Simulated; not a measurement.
# Relaxation around H on the F site in KZnF₃

H on the F site in KZnF₃, a crystal with space group Pm3̄m: neutral, in a supercell of 40 atoms. The atoms were relaxed with PBE.

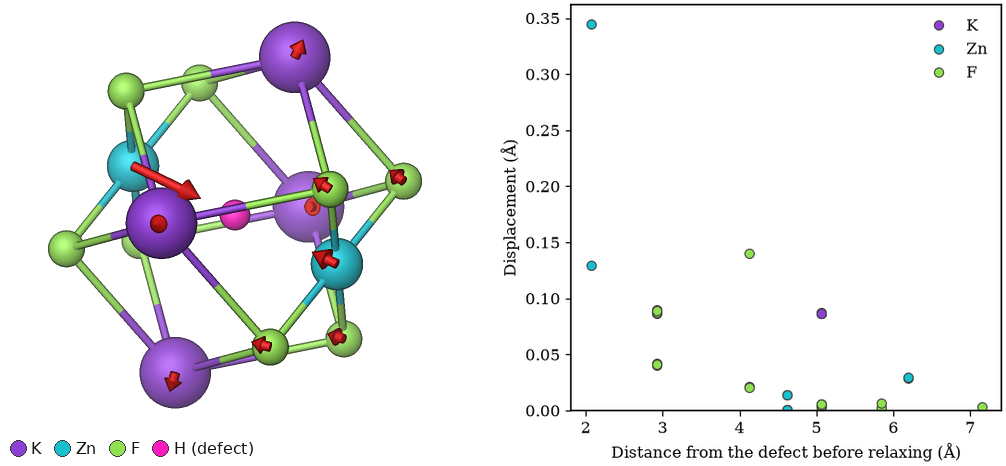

Left: the surroundings of the defect before relaxing, with arrows 4 times as long as the displacements. Right: how far each other atom moves.

The nearest neighbours of the H atom are two Zn. Their distance from it shrinks from 2.06 to 1.83 Å on average. They don't all do so alike: afterwards they lie between 1.77 and 1.89 Å away. The largest displacement of another atom is 0.34 Å; beyond 4.1 Å, half the shortest distance between a defect and its periodic image, no atom moves by more than 0.09 Å.

Cost of the run (relaxation of atoms, PBE, K8Zn8HF23, 40 atoms, k-mesh 1×1×1, cutoff 420 eV): 1.9 min of wall time on 2 threads of Arm Neoverse V2, shared host.
